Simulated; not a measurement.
**BGeCl (singlet): trial inputs and their diagnosis at a displaced geometry (v1)**

2 inputs are run for BGeCl (singlet) as typed; the log has to tell whether the result can be used and what must change.

Computed with an electronic-structure code, Gaussian basis. Level: the settings change from run to run.

20 further runs of the same task are left out: 9 that didn't finish, 11 set aside as unsound or not needed. Runs told in other sessions of the task aren't counted.

## 1. The geometry

The geometry is a PBE0/def2-TZVP stationary point (not a proven minimum) with its atoms shifted at random (size 0.040 Å). No spin-orbit coupling is included. The filled d shell of Ge may be among the frozen orbitals whatever the setting's name suggests.

3 atoms, charge 0, spin multiplicity 1.

Atoms are counted from 1 here; the program's logs count them from 0.

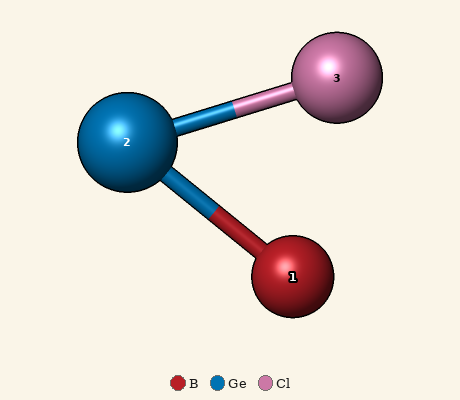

The geometry (boron red, germanium blue, chlorine pink); atoms are numbered from 1 in the order of the file.

## 2. Attempt 1

File in.yaml:

```yaml
crystal:
  periodic: [false, false, false]
  atoms:
    - {symbol: B, position_ang: [-0.013544, -1.626603, -0.654627]}
    - {symbol: Ge, position_ang: [-0.014377, 0.068205, 0.816531]}
    - {symbol: Cl, position_ang: [0.033587, 0.356270, -1.473377]}
basis:
  gaussian: {orbitals: STO-3G}
correlation: {method: sc_nevpt2, electrons: outside_noble_gas, active_space: {window: {electrons: 2, orbitals: 2}}}
magnetization: {spin_polarized: true, initial_magnetization: 0}
```

Started as:

```bash
$ dft run in.yaml --threads 1 --pin off --events-out ev --progress --plain --max-ram 2393MiB
```

Output:

```text
Error: invalid value for `correlation.active_space`: it starts from restricted Hartree–Fock orbitals; set hamiltonian.xc: hf without magnetization.spin_polarized
```

Wall time 0.03 s (1 thread of Arm Neoverse V1, shared host).

Diagnosis: The run was refused. An active space is asked on unrestricted orbitals. To mend it, drop spin_polarized: true.

## 3. Attempt 2

File in.yaml:

```yaml
crystal:
  periodic: [false, false, false]
  atoms:
    - {symbol: B, position_ang: [-0.013544, -1.626603, -0.654627]}
    - {symbol: Ge, position_ang: [-0.014377, 0.068205, 0.816531]}
    - {symbol: Cl, position_ang: [0.033587, 0.356270, -1.473377]}
basis:
  gaussian: {orbitals: def2-SVP}
magnetization: {spin_polarized: false}
hamiltonian: {pseudopotentials: {relativity: scalar}}
correlation: {method: ccsd_t, frozen_orbitals: {B: 20}}
scf: {lower_state_search: full}
```

Launched as before.

Output:

```text
Functional definition: HF
  name "HF"
  cite "Fock, Z. Phys. 61, 126 (1930) doi:10.1007/BF01340294"
  parent pbe
  exchange = exact_x
  correlation = 0
Error: "frozen_orbitals" has no count for Ge
```

It took 0.06 s on 1 thread of Arm Neoverse V1, shared host.

Diagnosis: The run was refused. The frozen-orbital counts are incomplete or too large. Fix: leave frozen_orbitals out, or give each element a count that its core has.

## 4. How the runs ended

| attempt | level | ended | cause | time |
| --- | --- | --- | --- | --- |
| 1 | NEVPT2(2,2)/STO-3G | refused | an active space is asked on unrestricted orbitals | 0.03 s |
| 2 | CCSD(T) on RHF/def2-SVP | refused | the frozen-orbital counts are incomplete or too large | 0.06 s |

2 refused.
